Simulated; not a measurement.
# Phonons of LiAg (Pm-3m) against volume

Wanted: mode Grüneisen parameters of LiAg (Pm-3m).

Program: an electronic-structure code. Level of theory: DFT PBEsol, scalar-relativistic, plane waves, PAW; PAW set soft_1. Results are calculated unless marked as measured.

## 1. The starting structure

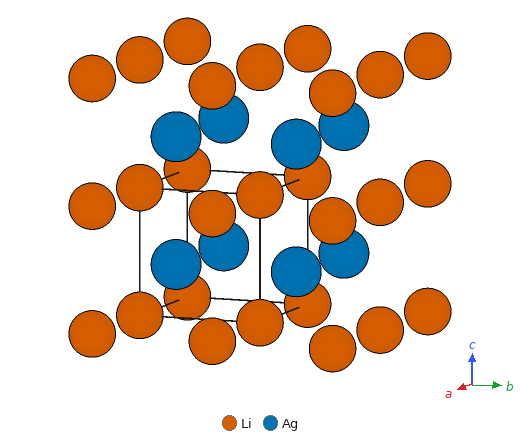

The cell as given, slightly off an axis (lithium orange, silver blue). 2×2×2 cells are drawn. Some periodic images of atoms are drawn too.

## 2. Phonons on a q mesh

The cell comes from relaxations at this level that are not shown. Stability and thermal properties need the whole zone. Linear response on a 4×4×4 q mesh gives force constants as far as a supercell of that size would.

The input, input.yaml:

```yaml
crystal:
  lattice:
    - [3.1100846828, 0.0, 0.0]
    - [0.0, 3.1100846828, 0.0]
    - [0.0, 0.0, 3.1100846828]
  atoms:
    - { symbol: Li, position: [0.0, 0.0, 0.0] }
    - { symbol: Ag, position: [0.5, 0.5, 0.5] }
kpoints:
  mp_grid: { grid: [16, 16, 16] }
hamiltonian:
  xc: pbesol
  pseudopotentials: { kind: paw, paw: { folder: soft_1 }, xc_functional: pbe }
scf:
  occupations: { method: methfessel_paxton, width: 0.2 }
output:
  eigenvalues: true
phonons:
  method: dfpt
  qmesh: [4, 4, 4]
  temperatures: { t_max: 1000, t_step: 50 }
  qpath:
    path:
      - [[0.0, 0.0, 0.0], [0.0, 0.5, 0.0], [0.5, 0.5, 0.0], [0.0, 0.0, 0.0], [0.5, 0.5, 0.5], [0.0, 0.5, 0.0]]
      - [[0.5, 0.5, 0.5], [0.5, 0.5, 0.0]]
    npoints: 10
```

Run with:

```sh
$ dft run input.yaml --threads 4 --pin off --max-ram 10240MiB --backend cpu --events-out ev --progress --plain --runs-dir out
```

Numbers of over 12 decimals in the logs are rounded to 6 here.

The program printed:

```text
Engine: dft, aarch64-unknown-linux-gnu
Pseudopotentials: kind: paw
Pseudopotential: Li, paw, valence charge 3, recommended cutoff 420 eV (normal), soft_1/Li.paw
Pseudopotential: Ag, paw, valence charge 19, recommended cutoff 420 eV (normal), soft_1/Ag.paw
Functional definition: PBEsol
  exchange = pbesol_x
  correlation = pbesol_c
Crystal: 2 atoms, lattice volume = 30.083 Å³
Basis set: ecut = 420 eV, 619 PW (Γ), exchange–correlation on 48×48×48 points (8 copies of the dense FFT grid, shifted against one another)
Bands: 15, of which v1, the nominal top of the filled ones, is band 11 counted from 1 (10 counted from 0)
Symmetry: 48 space group operations
k-points: 165 of 4096
Non-local potential: Li, projectors of the file, l = 0: 3, l = 1: 2, l = 2: 1
Non-local potential: Ag, projectors of the file, l = 0: 3, l = 1: 2, l = 2: 2, l = 3: 1
PAW form: soft (Blöchl's): semilocal exchange-correlation on the pseudo side does not see the compensation charge
PAW frozen core: Ag, regenerated for the run's functional, and the local potential with it (the file was generated under x = pbe(κ = 0.804, μ = 0.219515), c = pbe(β = 0.066725))
PAW one-centre angular grid: Li, 110 points (default); XC on 64 Gauss nodes
PAW one-centre angular grid: Ag, 590 points (default); XC on 64 Gauss nodes
Initial density: superposition of atomic densities (chi_scale 0.1, normalization cell, long waves kept (reshape's long-wave potential 0.00 eV rms))
Initial wavefunctions: pseudopotential atomic-orbital guess
Functional: x = pbesol(κ = 0.804, μ = 0.123457), c = pbesol(β = 0.046)
SCF iter   1: F=—  HF=-7726.710372 eV  |F-HF|=—  |Δ(HF+E_count)|=         —  Δρ=1.04e-1  dr2=4.38e0  ethr=3.10e-3  ⟨swp⟩=4.1  Hψ=10909  notcnv=0
preconditioner: auto → none  [metal: Δε(μ)=0.004 eV  Ē_g=9.798 eV  σ=0.200 eV  W_gap=0.02  n_scr=6 (ndim 8)  ℏωp=23.5 eV  f_vac=0.000  D(μ)=0.78/eV (n_scr^D=6)  sad-step TF]
SCF iter   2: F=—  HF=-7726.140896 eV  |F-HF|=—  |Δ(HF+E_count)|=   5.69e-1  S|Δr|=    0.00e0  Δρ=6.30e-2  dr2=1.80e0  ethr=3.10e-3  ⟨swp⟩=2.0  Hψ=4440  notcnv=0  defer=15
SCF iter   3: F=—  HF=-7725.695338 eV  |F-HF|=—  |Δ(HF+E_count)|=   4.46e-1  S|Δr|=    0.00e0  Δρ=1.35e-2  dr2=7.88e-2  ethr=3.10e-3  ⟨swp⟩=2.2  Hψ=4081  notcnv=0  defer=15
SCF iter   4: F=—  HF=-7725.675184 eV  |F-HF|=—  |Δ(HF+E_count)|=   2.02e-2  S|Δr|=    0.00e0  Δρ=1.10e-3  dr2=3.52e-4  ethr=3.58e-4  ⟨swp⟩=1.2  Hψ=3866  notcnv=0  defer=14
SCF iter   5: F=—  HF=-7725.675269 eV  |F-HF|=—  |Δ(HF+E_count)|=   8.51e-5  S|Δr|=    0.00e0  Δρ=3.88e-4  dr2=6.97e-5  ethr=1.60e-6  ⟨swp⟩=2.0  Hψ=3485  notcnv=0  defer=14
SCF iter   6: F=—  HF=-7725.675247 eV  |F-HF|=—  |Δ(HF+E_count)|=   2.17e-5  S|Δr|=    0.00e0  Δρ=1.05e-4  dr2=4.91e-6  ethr=3.17e-7  ⟨swp⟩=2.0  Hψ=3249  notcnv=0  defer=14
SCF iter   7: F=—  HF=-7725.675251 eV  |F-HF|=—  |Δ(HF+E_count)|=   3.73e-6  S|Δr|=    0.00e0  Δρ=1.35e-5  dr2=8.04e-8  ethr=2.23e-8  ⟨swp⟩=2.5  Hψ=3293  notcnv=0  defer=14
SCF iter   8: F=—  HF=-7725.675251 eV  |F-HF|=—  |Δ(HF+E_count)|=   7.87e-8  S|Δr|=    0.00e0  Δρ=4.71e-7  dr2=1.09e-10  ethr=3.66e-10  ⟨swp⟩=2.0  Hψ=3334  notcnv=0  defer=14
SCF iter   9: F=-7725.675251 eV  HF=-7725.675251 eV  |F-HF|=0.00e0  |Δ(HF+E_count)|=  5.09e-11  S|Δr|=    0.00e0  Δρ=6.70e-8  dr2=1.84e-12  ethr=1.00e-12  ⟨swp⟩=5.5  Hψ=9964  notcnv=0
SCF 1 converged in 9 iterations: F = -7725.675251 eV  dr2 = 1.84e-12
  greatest PAW one-centre occupation: 1.001 electrons in one spin orbital (limit 2), on the Ag atom at site 1 (counted from 0), in its partial waves of l = 0
Initial density: read from a saved state, or passed on in memory by an earlier SCF of this step, an earlier step, the calling program or the single point that the run made first
iter 1 solved again at ethr=2.04e-9 eV; its pass at ethr=3.10e-3 eV (dr2=4.48e-7 eV) is discarded
SCF iter   1: F=—  HF=-7725.675251 eV  |F-HF|=—  |Δ(HF+E_count)|=         —  Δρ=1.09e-7  dr2=4.34e-12  ethr=2.04e-9  ⟨swp⟩=3.4  Hψ=18106  notcnv=0
preconditioner: auto → none  [metal: Δε(μ)=0.025 eV  Ē_g=11.124 eV  σ=0.200 eV  W_gap=0.10  n_scr=6 (ndim 8)  ℏωp=23.5 eV  f_vac=0.000  D(μ)=0.66/eV (n_scr^D=0)]
SCF iter   2: F=-7725.675251 eV  HF=-7725.675251 eV  |F-HF|=3.64e-12  |Δ(HF+E_count)|=  1.67e-10  S|Δr|=    0.00e0  Δρ=1.25e-7  dr2=3.99e-12  ethr=1.00e-12  ⟨swp⟩=5.1  Hψ=9457  notcnv=0
SCF 2 converged in 2 iterations: F = -7725.675251 eV  dr2 = 3.99e-12
phonons: the bands overlap, so this run is a metal and interpolates without the dipole-dipole term. If the crystal is really an insulator or semiconductor, its LO-TO splitting is missing
NSCF: frozen V_eff on 165 k-points
WARN: eigensolver did not converge in 3 slots of this pass, the one above among them; of largest residual over every band (k=110): 1 band(s) unlocked (lowest unlocked band 14, counted from 0; max residual 2.77e-4 eV among the unlocked bands, 2.77e-4 eV over every band); of lowest unlocked band (k=82): band 14
NSCF: frozen V_eff on 405 k-points
DFPT response loops at q = (0, 0, 0) (fractional): preconditioner auto → Kerker (q_TF=auto, 2.590 Å⁻¹) (partly filled bands, converged f_vac=0.000); β = 1.00, the filter's whole step (`scf.mixing.beta` (0.50) is not read by the response loops under this deck's `scf.mixing.preconditioner`; to damp them name `kerker` or `kerker_dos`, under which they read `scf.mixing.beta`, and type it under 1.00, their step now; both keys bind the ground state too); Broyden in place of MSR1
NSCF: frozen V_eff on 2592 k-points
DFPT response loops at q = (0, 0, 0.25) (fractional): mixed as the last ones told, above
NSCF: frozen V_eff on 1458 k-points
DFPT response loops at q = (0, 0, -0.5) (fractional): mixed as the last ones told, above
NSCF: frozen V_eff on 4608 k-points
DFPT response loops at q = (0, 0.25, 0.25) (fractional): mixed as the last ones told, above
NSCF: frozen V_eff on 2592 k-points
DFPT response loops at q = (0, 0.25, -0.5) (fractional): mixed as the last ones told, above
NSCF: frozen V_eff on 1458 k-points
DFPT response loops at q = (0, -0.5, -0.5) (fractional): mixed as the last ones told, above
NSCF: frozen V_eff on 4352 k-points
DFPT response loops at q = (0.25, 0.25, 0.25) (fractional): mixed as the last ones told, above
NSCF: frozen V_eff on 4608 k-points
DFPT response loops at q = (0.25, 0.25, -0.5) (fractional): mixed as the last ones told, above
NSCF: frozen V_eff on 2592 k-points
DFPT response loops at q = (0.25, -0.5, -0.5) (fractional): mixed as the last ones told, above
NSCF: frozen V_eff on 810 k-points
DFPT response loops at q = (-0.5, -0.5, -0.5) (fractional): mixed as the last ones told, above
SCF converged after 9 iterations
Stability not checked: this state was not tested for a lower state beside it, because cold or Methfessel-Paxton smearing, or corrected tetrahedra, fill the levels in a way that the test cannot read (fill_not_monotonic; see scf.lower_state_search)
Free energy (F): -7725.675251 eV
Harris-Foulkes:  -7725.675251 eV  (|F-HF|=0.00e0)
Internal energy: -7725.674559 eV  (E = F + TS)
E sigma→0 (E₀):  -7725.675078 eV
Entropy (-TS):   -0.000692 eV (-0.346 meV/atom)
Fermi energy:    10.764764 eV
--- Per-component energies (eV) ---
  E_band       = -421.961330
  E_kinetic    = 485.089739
  E_local      = -2820.337606  (includes V_loc(G=0)·N_el)
  E_nonlocal   = 14.835949
  E_hartree    = 1314.178404
  E_xc         = -167.054232
  E_vxc        = -212.559876  (∫ρ·V_xc dr)
  E_paw        = -3910.792645  (= ΣΔE_a)
  E_vpaw       = -517.346872  (= ΣTr[D̂ρ^β])
  E_aug_tail   = 0.000619  (compensation charges beyond the density's cutoff)
  E_ewald      = -2641.917528
  E_core_change = 0.322740  (= ΣΔE_core)
  E_smearing   = -0.000692  (= −TS)
  E_closure    = 0.000000  (closes the sum)
  Σ components = -7725.675251   (vs F -7725.675251, Δ=0.00e0)
--- Band table (eV; the first three rows and the last of 165) ---
  k-point 0: bands = [... 7 lower, 5.3032, 6.8579, 6.8579, 6.8579, 17.8077, 17.8077, 17.8077, 22.7367]
  k-point 1: bands = [... 7 lower, 5.3331, 6.8333, 6.8333, 6.8599, 17.3714, 17.9014, 17.9014, 22.7271]
  k-point 2: bands = [... 7 lower, 5.4383, 6.7643, 6.7643, 6.8658, 16.3686, 18.1778, 18.1778, 22.6985]
  k-point 164: bands = [... 7 lower, 5.2967, 7.3970, 7.3970, 15.2270, 15.2270, 15.2270, 17.2994, 17.2994]
--- Phonons (Γ-DFPT): 2 representative perturbations + reference (Σ response iterations 6) ---
  ASR residual: 2.240e-5 → 0.000e0 eV/Å²; symmetrization residual: 3.344e-7 eV/Å²
  ASR residual per site (eV/Å²): 1.02e-5 2.24e-5
  Γ frequencies (cm⁻¹): 0.00 0.00 0.00 337.62 337.62 337.62
--- Phonons (arbitrary-q DFPT): 10 irreducible q on the 4×4×4 mesh ---
  q = [0.0000, 0.0000, 0.0000] (star 1, of the zone-centre solve; hermiticity 2.45e-7, symmetrization 1.77e-12): -0.00 -0.00 -0.00 337.62 337.62 337.62
  q = [0.0000, 0.0000, 0.2500] (star 6, 4 solved perturbations in 4032 linear systems a pass and spin channel, the states on 1296 of 4096 k-point pairs; hermiticity 2.09e-7, symmetrization 4.74e-12): 59.25 59.25 64.92 331.76 331.76 353.73
  q = [0.0000, 0.0000, -0.5000] (star 3, 4 solved perturbations in 2268 linear systems a pass and spin channel, the states on 729 of 4096 k-point pairs; hermiticity 1.71e-13, symmetrization 5.08e-12): 89.54 89.54 89.72 328.06 328.06 380.12
  q = [0.0000, 0.2500, 0.2500] (star 12, 4 solved perturbations in 7056 linear systems a pass and spin channel, the states on 2304 of 4096 k-point pairs; hermiticity 1.24e-7, symmetrization 5.74e-14): 22.40 74.50 84.39 323.74 344.97 352.56
  q = [0.0000, 0.2500, -0.5000] (star 12, 6 solved perturbations on 1296 of 4096 k-point pairs; hermiticity 4.75e-7, symmetrization 5.63e-14): 63.41 66.57 92.20 316.14 347.45 370.35
  q = [0.0000, -0.5000, -0.5000] (star 3, 4 solved perturbations in 2268 linear systems a pass and spin channel, the states on 729 of 4096 k-point pairs; hermiticity 4.22e-7, symmetrization 2.60e-13): 40.59 40.59 94.04 291.86 359.30 359.30
  q = [0.2500, 0.2500, 0.2500] (star 8, 2 solved perturbations on 2176 of 4096 k-point pairs; hermiticity 1.82e-7, symmetrization 7.70e-12): 65.12 65.12 81.73 343.11 352.06 352.06
  q = [0.2500, 0.2500, -0.5000] (star 12, 4 solved perturbations in 7056 linear systems a pass and spin channel, the states on 2304 of 4096 k-point pairs; hermiticity 2.98e-7, symmetrization 3.91e-12): 68.26 71.76 83.25 339.60 360.97 368.68
  q = [0.2500, -0.5000, -0.5000] (star 6, 4 solved perturbations in 4032 linear systems a pass and spin channel, the states on 1296 of 4096 k-point pairs; hermiticity 2.71e-7, symmetrization 1.63e-12): 74.66 74.66 88.73 352.72 376.62 376.62
  q = [-0.5000, -0.5000, -0.5000] (star 1, 2 solved perturbations on 405 of 4096 k-point pairs; hermiticity 3.92e-13, symmetrization 1.58e-11): 90.00 90.00 90.00 388.04 388.04 388.04
  sum rule: each row above includes the acoustic sum rule's correction from the zone centre's row sums; it moved no ω² by more than (0.63 cm⁻¹)²
  mesh force constants: q→R imaginary residual 3.61e-18; ASR residual 2.240e-5 → 0.000e0 eV/Å²; symmetrization residual 3.109e-15 eV/Å²
  interpolated dispersion: 62 rows × 6 modes
  density of states and harmonic sums: on the 20×20×20 q-mesh, interpolated from the force constants of a 4×4×4 supercell (no non-analytic term)
  largest difference from the sums on the solved wave vectors: F 1.05e-2 eV, S 1.42e-5 and C_V 3.62e-6 eV/K
  zero-point energy: 0.077832 eV/cell   skipped modes (ω ≤ 0): 6, of them read as no rigid motion or as one in doubt: 3 (4.500e-3 modes/cell left out, lowest -8.75 cm⁻¹)   left out of the sums: 8.12e-4 of the cell's modes: C_V's classical limit lies that fraction below 3 k_B per atom; for a crystal, a wire or a layer, F and S can be off by more, and a phonons.interpolated_qmesh denser along its periods is the remedy for the sampling
```

Run time: 6.6 min. Hardware: 4 threads of Arm Neoverse V1, shared host; peak memory 2.3 GiB; 26 min of CPU time.

Numbers from this step:

- volume per atom: 15.04 Å³
- gap on the k-mesh: 0 eV
- sum-rule residual before enforcement: 2.24e-5 eV/Å²
- lowest frequency on the path: -8.745 cm⁻¹
- point group: m-3m
- highest frequency on the path or at a solved wavevector: 388.0 cm⁻¹
- highest optical mode at the zone centre (no LO-TO term): 337.6 cm⁻¹
- lowest optical zone-centre mode: 337.6 cm⁻¹
- lowest mode on the q mesh (acoustic modes at Γ apart): 22.4 cm⁻¹

Frequencies (cm⁻¹) solved at each irreducible wavevector; negative means imaginary. Frequencies by wavevector, by row:

```
q in reciprocal lattice units  star  mode 1  mode 2  mode 3  mode 4  mode 5  mode 6
                        0 0 0     1       0       0       0   337.6   337.6   337.6
                     0 0 0.25     6    59.2    59.2    64.9   331.8   331.8   353.7
                     0 0 -0.5     3    89.5    89.5    89.7   328.1   328.1   380.1
                  0 0.25 0.25    12    22.4    74.5    84.4   323.7     345   352.6
                  0 0.25 -0.5    12    63.4    66.6    92.2   316.1   347.4   370.4
                  0 -0.5 -0.5     3    40.6    40.6      94   291.9   359.3   359.3
               0.25 0.25 0.25     8    65.1    65.1    81.7   343.1   352.1   352.1
               0.25 0.25 -0.5    12    68.3    71.8    83.2   339.6     361   368.7
               0.25 -0.5 -0.5     6    74.7    74.7    88.7   352.7   376.6   376.6
               -0.5 -0.5 -0.5     1      90      90      90     388     388     388
```

Symmetry leaves 10 wavevectors to solve. The lowest mode among them, the acoustic zeros apart, lies at q = (0, 0.25, 0.25) and is real, 22.4 cm⁻¹. Between them the interpolated path dips to 9i cm⁻¹.

## 3. Relaxing at another volume, volume ratio 0.97

The volume is scaled by 0.97 and held; symmetry leaves nothing to relax, so this is a single point. The modes can then be followed against volume.

input.yaml, the sections that differ from step 2:

```yaml
crystal:
  lattice:
    - [3.078667538, 0.0, 0.0]
    - [0.0, 3.078667538, 0.0]
    - [0.0, 0.0, 3.078667538]
  atoms:
    - { symbol: Li, position: [0.0, 0.0, 0.0] }
    - { symbol: Ag, position: [0.5, 0.5, 0.5] }
output:
  forces: true
  stress: true
  eigenvalues: true
  write_density: true
  write_potential: true
  elf: true
  volumetric_format: npy
# kpoints, hamiltonian, scf: as in step 2
# phonons: removed
```

The program printed:

```text
[...]
Crystal: 2 atoms, lattice volume = 29.180 Å³
Basis set: ecut = 420 eV, 587 PW (Γ), exchange–correlation on 48×48×48 points (8 copies of the dense FFT grid, shifted against one another)
Bands: 15, of which v1, the nominal top of the filled ones, is band 11 counted from 1 (10 counted from 0)
Symmetry: 48 space group operations
[...]
k-points: 165 of 4096
[...]
--- Band table (eV; the first three rows and the last of 165) ---
  k-point 0: bands = [... 7 lower, 5.6254, 7.2687, 7.2687, 7.2687, 18.3591, 18.3591, 18.3591, 23.4103]
  k-point 1: bands = [... 7 lower, 5.6567, 7.2426, 7.2426, 7.2709, 17.9215, 18.4558, 18.4558, 23.3967]
  k-point 2: bands = [... 7 lower, 5.7674, 7.1694, 7.1694, 7.2771, 16.9120, 18.7406, 18.7406, 23.3567]
  k-point 164: bands = [... 7 lower, 5.6173, 7.8350, 7.8350, 15.7469, 15.7469, 15.7469, 17.8871, 17.8871]
[key lines of the parts left out:]
SCF converged after 7 iterations
Free energy (F): -7725.670859 eV
Fermi energy:    11.207506 eV
P = ⅓ Tr σ = 1.6061 GPa (16.061 kbar)
```

It took 1.7 s on 4 threads; peak memory 0.36 GiB; 5.7 s of CPU time.

This step gave:

* pressure: 1.606 GPa
* volume per atom: 14.59 Å³

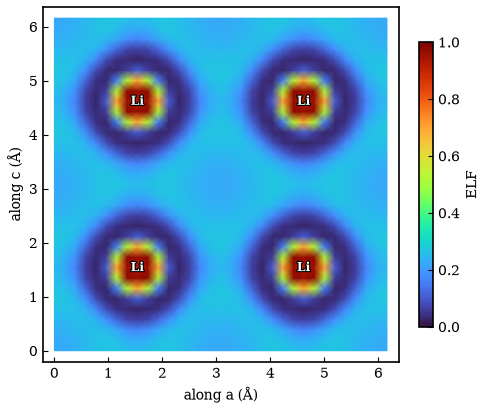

ELF in the ac plane at fractional y = 0.000, with atoms of Li within 0.2 Å of it. It is the smooth field of the valence electrons, not physical close to the nuclei. The map starts off the cell's origin, so that atoms lie inside it.

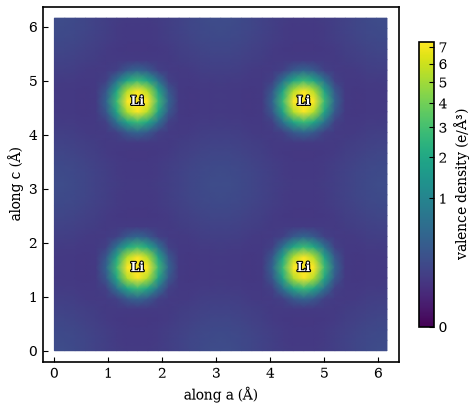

Valence density in the ac plane at fractional y = 0.000, with atoms of Li within 0.2 Å of it. It is the smooth field of the valence electrons, not physical close to the nuclei. The map starts off the cell's origin, so that atoms lie inside it. The colour scale is stretched toward low values.

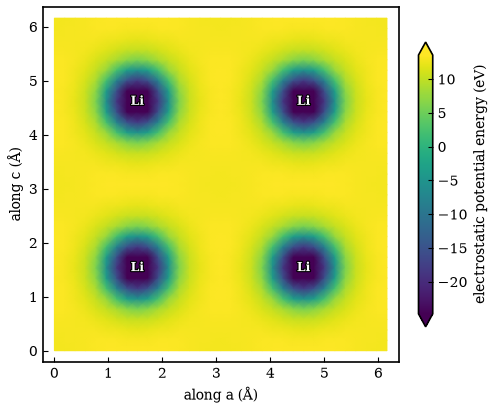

Electrostatic potential energy in the ac plane at fractional y = 0.000, with atoms of Li within 0.2 Å of it. With pseudopotentials it is smooth inside the atoms' cores, unlike the true potential. The map starts off the cell's origin, so that atoms lie inside it.

The run ends at a pressure of 1.61 GPa.

[end of part 1 of 2]

[Logs are printed without paths, hosts, clocks, repeated set-up lines and the standing remarks that a program may print on its own settings, such as how far it seeks lower states.]

[Hosts, paths, dates, database ids (printed as entryN), source tags and the programs' standing remarks are cut or masked in the printed files.]
